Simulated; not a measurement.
# BaSi2 (P-3m1): Migdal–Eliashberg transition temperature, part 2 of 2

What Tc do the phonons of BaSi2 (P-3m1) give, and how does it depend on μ*? The cell shown first is a relaxed one, from steps not shown here.

DFT PBEsol, scalar-relativistic, plane waves, PAW; PAW set soft_1.

So far, log mean phonon energy ħω_log (meV): step 2 (electron–phonon run: q 3×3×2, k 9×9×6, scattering 12×12×8) 21.1; step 3 (scattering mesh 18×18×12, q mesh 3×3×3) 20.0.

## Step 4: Electron–phonon run: q 3×3×3, k 15×15×9, scattering 24×24×16

The next rung changes the k mesh of the density and its response; the scattering mesh, which samples the Fermi surface.

Contents of input.yaml:

```yaml
crystal:
  lattice:
    - [4.0319218116, 0.0, 0.0]
    - [-2.0159609058, 3.4917467149, 0.0]
    - [0.0, 0.0, 5.2143212247]
  atoms:
    - { symbol: Ba, position: [0.0, 0.0, 0.0] }
    - { symbol: Si, position: [0.3333333333, 0.6666666667, 0.4390770666] }
    - { symbol: Si, position: [0.6666666667, 0.3333333333, 0.5609229334] }
kpoints:
  mp_grid: { grid: [15, 15, 9] }
hamiltonian:
  xc: pbesol
  pseudopotentials: { kind: paw, paw: { folder: soft_1 }, xc_functional: pbe }
scf:
  occupations: { method: methfessel_paxton, width: 0.2 }
output:
  eigenvalues: true
phonons:
  method: dfpt
  qmesh: [3, 3, 3]
  temperatures: { t_max: 1000, t_step: 50 }
  qpath:
    path:
      - [[0.0, 0.0, 0.0], [0.5, 0.0, 0.0], [0.33333333, 0.33333333, 0.0], [0.0, 0.0, 0.0], [0.0, 0.0, 0.5], [0.5, 0.0, 0.5], [0.33333333, 0.33333333, 0.5], [0.0, 0.0, 0.5]]
      - [[0.5, 0.0, 0.5], [0.5, 0.0, 0.0]]
    npoints: 6
  electrical_resistivity:
    mesh: [24, 24, 16]
    temperatures: [20.0, 50.0, 80.0, 100.0, 150.0, 200.0, 273.0, 300.0, 400.0, 500.0, 600.0, 800.0]
  superconductivity: { mesh: [24, 24, 16] }
```

Launch:

```sh
$ dft run input.yaml --threads 16 --pin off --max-ram 92160MiB --backend cuda --events-out ev --progress --plain --runs-dir out --max-vram 78GiB
```

Numbers of over 12 decimals in the logs are rounded to 6 here.

Output:

```text
[...]
Crystal: 3 atoms, lattice volume = 73.410 Å³
Basis set: ecut = 420 eV, 1421 PW (Γ), exchange–correlation on 54×54×72 points (8 copies of the dense FFT grid, shifted against one another)
Bands: 13, of which v1, the nominal top of the filled ones, is band 9 counted from 1 (8 counted from 0)
Symmetry: 12 space group operations
k-points: 211 of 2025
[...]
SCF iter   1: F=—  HF=-7107.541857 eV  |F-HF|=—  |Δ(HF+E_count)|=         —  Δρ=2.92e-2  dr2=1.64e0  ethr=3.10e-3  ⟨swp⟩=7.7  Hψ=21005  notcnv=0
[...]
SCF iter   2: F=—  HF=-7107.251521 eV  |F-HF|=—  |Δ(HF+E_count)|=   2.90e-1  S|Δr|=    0.00e0  Δρ=1.85e-2  dr2=6.86e-1  ethr=3.10e-3  ⟨swp⟩=2.1  Hψ=4943  notcnv=0
[...]
SCF iter   9: F=-7107.049067 eV  HF=-7107.049067 eV  |F-HF|=4.55e-12  |Δ(HF+E_count)|=  1.33e-10  S|Δr|=    0.00e0  Δρ=7.41e-8  dr2=8.85e-12  ethr=1.00e-12  ⟨swp⟩=5.1  Hψ=18122  notcnv=0
SCF 1 converged in 9 iterations: F = -7107.049067 eV  dr2 = 8.85e-12
[...]
SCF iter   2: F=—  HF=-7107.049067 eV  |F-HF|=—  |Δ(HF+E_count)|=   5.39e-6  S|Δr|=    0.00e0  Δρ=1.94e-7  dr2=8.28e-11  ethr=1.00e-12  ⟨swp⟩=3.8  Hψ=6115  notcnv=0
[...]
SCF 2 converged in 3 iterations: F = -7107.049067 eV  dr2 = 8.63e-12
[...]
SCF 3 converged in 9 iterations: F = -7107.049067 eV  dr2 = 8.79e-12
[...]
SCF converged after 9 iterations
[...]
vibrations of 27 cells: unjudged by the run; compare a larger repeat
[...]
--- Superconductivity: potentials and phonons of a 3×3×3 supercell ---
           mesh         λ    ħω_log (meV)  μ* declared at (meV)
       24×24×16    0.4328          19.920               25.637
        12×12×8    0.3743          20.170               25.843
          6×6×4    0.2918          20.359               26.031
  λ by the species' shares of the modes' patterns: Ba 0.1261, Si 0.3067
[...]
0.08      2.146         2.190         1.941         1.648         1.980         1.683          1.681
      0.10      1.478         1.505         1.293         1.108         1.328         1.140          1.139
      0.12      0.951         0.968         0.809         0.697         0.838         0.724          0.725
      0.13      0.740         0.752         0.622         0.536         0.648         0.560          0.562
      0.14      0.561         0.570         0.468         0.402         0.491         0.424          0.426
      0.16      0.295         0.299         0.245         0.208         0.262         0.223          0.226
      0.20      0.047         0.048    none_found    none_found    none_found    none_found     none_found
  none_found: no transition down to 0.1 K
[...]
vibrations of 27 cells: unjudged by the run; compare a larger repeat
[...]
```

Run time: 83 s. Hardware: 1 × NVIDIA GB200 with 16 threads of Arm Neoverse V2, shared host; peak memory 4.8 GiB; 12 min of CPU time.

This step gave:

| Item | Value |
| --- | --- |
| zero point energy | 0.1107 eV/cell |
| highest frequency, solved or plainly interpolated | 415.7 cm⁻¹ |
| Debye temperature (second moment) | 424 K |
| resistivity at 300 K | 28.52 μΩ cm, mean of the axes |
| coupling constant λ | 0.4328 |
| density of states at the Fermi level | 0.5553 states/eV a spin and cell |
| log mean phonon energy ħω_log | 19.92 meV |
| transport coupling constant λ_tr | 0.4203, 0.4203, 0.4649 (xx, yy, zz) |
| Drude plasma energy | 4.243, 4.243, 3.356 eV (xx, yy, zz) |
| resistivity times mean free path | 19.85, 19.85, 26.93 × 10⁻¹⁶ Ω m² (xx, yy, zz) |
| second-moment phonon energy ħω₂ | 25.64 meV |

An empty cell: under 1 mK by a formula, or no transition down to the floor of the Eliashberg search. Transition temperatures:

```tsv
μ*	McMillan Tc (K)	Allen–Dynes Tc (K)	isotropic Fermi-surface Tc (K)	isotropic full bandwidth Tc (K)	anisotropic Fermi-surface Tc (K)	anisotropic full bandwidth Tc (K)	anisotropic narrow window Tc (K)
0.08	2.15	2.19	1.94	1.65	1.98	1.68	1.68
0.1	1.48	1.51	1.29	1.11	1.33	1.14	1.14
0.12	0.951	0.968	0.809	0.697	0.838	0.724	0.725
0.13	0.74	0.752	0.622	0.536	0.648	0.56	0.562
0.14	0.561	0.57	0.468	0.402	0.491	0.424	0.426
0.16	0.295	0.299	0.245	0.208	0.262	0.223	0.226
0.2	0.047	0.0476	-	-	-	-	-
```

The Eliashberg function α²F has structure finer than the step of the table below, so its rows give means over 2.5 meV, whole bins alone (the curve runs from 0.201 to 51.3 meV). Peaks (meV: height): α²F 11.07: 0.195, 21.54: 1.42, 25.57: 0.268, 46.51: 0.452; α²F tr 11.07: 0.202, 21.54: 1.26, 25.57: 0.192, 46.51: 0.486.

The Eliashberg function α²F by phonon energy; means over each step:

```tsv
phonon energy (meV)	α²F	α²F tr
2.5	0.00118	6.5e-4
5.0	0.00569	0.00560
7.5	0.0233	0.0287
10.0	0.137	0.164
12.5	0.0659	0.0604
15.0	0.00124	0.00156
17.5	0.0431	0.0527
20.0	0.195	0.200
22.5	0.610	0.546
25.0	0.0849	0.0736
27.5	0.0659	0.0600
30.0	0.0372	0.0362
32.5	0.0385	0.0392
35.0	0.0496	0.0476
37.5	0.0610	0.0594
40.0	0.0508	0.0526
42.5	0.0590	0.0630
45.0	0.0715	0.0812
47.5	0.234	0.272
50.0	0.107	0.0968
```

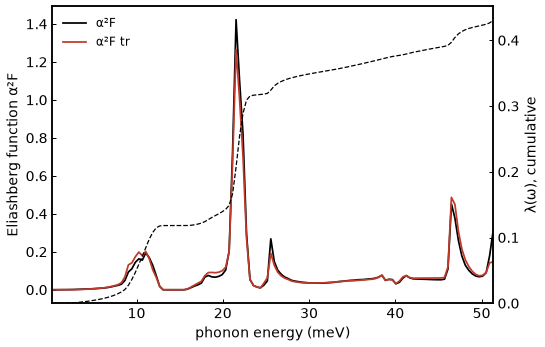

Eliashberg function α²F against phonon energy. The dashed line is the running λ.

The Eliashberg function α²F has structure finer than the step of the table below, so its rows give means over 2.5 meV, whole bins alone (the curve runs from 0.201 to 51.3 meV). Peaks (meV: height): α²F 11.07: 0.195, 21.54: 1.42, 25.57: 0.268, 46.51: 0.452; Ba 11.07: 0.178, 21.54: 0.13; Si 21.54: 1.29, 25.57: 0.264, 46.51: 0.451.

Eliashberg function α²F against phonon energy; means over each step:

```tsv
phonon energy (meV)	α²F	Ba	Si
2.5	0.00118	8.8e-4	3.2e-4
5.0	0.00569	0.00431	0.00137
7.5	0.0233	0.0195	0.00385
10.0	0.137	0.124	0.0138
12.5	0.0659	0.0611	0.00482
15.0	0.00124	6.3e-5	0.00118
17.5	0.0431	0.00612	0.0369
20.0	0.195	0.0178	0.177
22.5	0.610	0.0629	0.547
25.0	0.0849	0.00198	0.0829
27.5	0.0659	0.00112	0.0648
30.0	0.0372	4.0e-4	0.0368
32.5	0.0385	3.0e-4	0.0382
35.0	0.0496	3.0e-4	0.0494
37.5	0.0610	2.9e-4	0.0607
40.0	0.0508	1.7e-4	0.0506
42.5	0.0590	2.0e-4	0.0588
45.0	0.0715	1.6e-4	0.0713
47.5	0.234	3.2e-4	0.234
50.0	0.107	1.2e-4	0.107
```

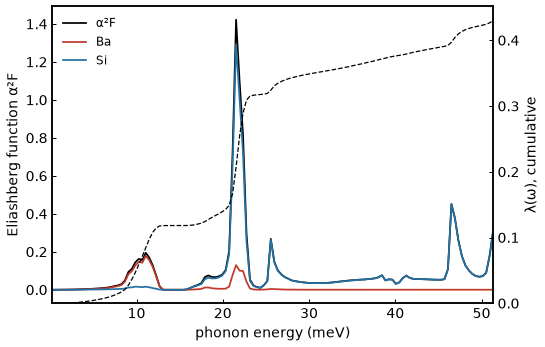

Eliashberg function α²F, plotted against phonon energy. The dashed line is the running λ.

Anisotropic full-bandwidth solution, weighted at the Fermi level. Gaps:

```tsv
mu*	T (K)	mean gap (meV)	5 % (meV)	95 % (meV)	mean Z
0.1	0.285	0.172	0.151	0.19	1.4
0.1	0.57	0.165	0.144	0.181	1.4
0.1	0.855	0.133	0.117	0.147	1.4
0.1	1.03	0.0905	0.079	0.0994	1.4
0.13	0.14	0.0842	0.0714	0.0943	1.4
0.13	0.28	0.0805	0.0683	0.0901	1.4
0.13	0.42	0.0652	0.0552	0.0729	1.4
0.13	0.504	0.0441	0.0374	0.0494	1.4
0.16	0.0558	0.0334	0.0272	0.0382	1.4
0.16	0.112	0.0319	0.026	0.0365	1.4
0.16	0.168	0.0258	0.021	0.0295	1.4
0.16	0.201	0.0175	0.0142	0.02	1.4
```

dTc/da2F against phonon energy:

```tsv
phonon energy (meV)	dTc/da2F (K/meV)
5	2.49
10	1.52
15	1.09
20	0.841
25	0.681
30	0.568
35	0.484
40	0.421
45	0.370
50	0.329
```

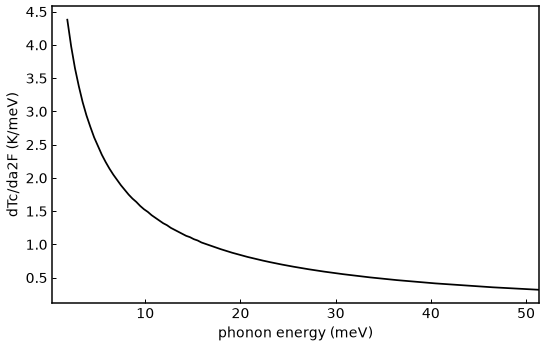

dTc/da2F against phonon energy.

Share of the Fermi-level states against lambda of a state:

```tsv
lambda of a state	share of the Fermi-level states
0.3590	1.0e-4
0.3660	0
0.3720	0.0165
0.3790	0.056
0.3860	0.0564
0.3930	0.0291
0.4000	0.0226
0.4070	0.0247
0.4130	0.0789
0.4200	0.186
0.4270	0.0495
0.4340	0.0448
0.4410	0.0902
0.4470	0.0621
0.4540	0.0539
0.4610	0.0285
0.4680	0.0251
0.4750	0.0411
0.4810	0.0711
0.4880	0.0387
0.4950	0.0191
0.5020	0.0055
0.5090	0
0.5160	0
```

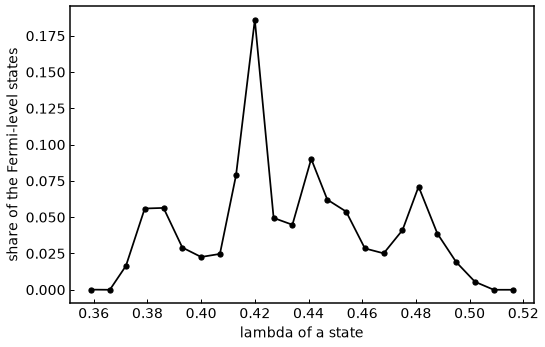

Share of the Fermi-level states against lambda of a state.

## Step 5: Summary of results

```
meshes                                 : q 3×3×3, k 15×15×9, scattering 24×24×16
coupling constant λ                    : 0.433
log mean phonon energy ħω_log          : 19.9 meV
Allen–Dynes Tc at μ* = 0.1             : 1.51 K
Allen–Dynes Tc at μ* = 0.13            : 0.752 K
anisotropic Eliashberg Tc at μ* = 0.1  : 1.14 K
anisotropic Eliashberg Tc at μ* = 0.13 : 0.56 K
```

In the last run (PBEsol, q 3×3×3, k 15×15×9, scattering 24×24×16), with λ = 0.43 and ħω_log = 19.9 meV, Tc at μ* = 0.13 is 0.74 K by McMillan's formula, 0.75 K by Allen and Dynes's and 0.56 K by the anisotropic Eliashberg equations. Measured: transition temperature: 6.8 K (Tc from earlier experiment; earlier literature sample of the trigonal phase; quoted in “Enhancing the superconducting transition temperature of BaSi2 by structural tuning”, 2010, arxiv:1011.1351). At μ* = 0.13 the calculation gives 0.56 K, far below it; λ may be underestimated on these meshes, μ* may be smaller, or the pairing may not be by phonons alone. Raising μ* from 0.10 to 0.16 lowers the Allen–Dynes value from 1.5 to 0.30 K. The mean gap at a quarter of Tc gives 2Δ/k_B Tc = 3.49, against 3.53 in weak-coupling theory. The gap spreads from 0.071 to 0.094 meV over nine tenths of the Fermi surface. By the run's own test λ is not converged in the fine mesh: it moves by 14 % between the two finest, and by up to 57 % in the other runs. The run's transport test calls it not converged in the mesh; ρ(300 K) moves by 9 % in the component that moves most. Over the runs, λ takes the values 0.672, 0.501 and 0.433, in the order shown. μ* is a typed number, phonons are harmonic, and spin fluctuations are left out; at μ* = 0.13 McMillan's formula turns 1 % in λ into about 6.6 % in Tc.

[Logs are printed without paths, hosts, clocks, repeated set-up lines and the standing remarks that a program may print on its own settings, such as how far it seeks lower states.]

[Hosts, paths, dates, database ids (printed as entryN), source tags and the programs' standing remarks are cut or masked in the printed files.]
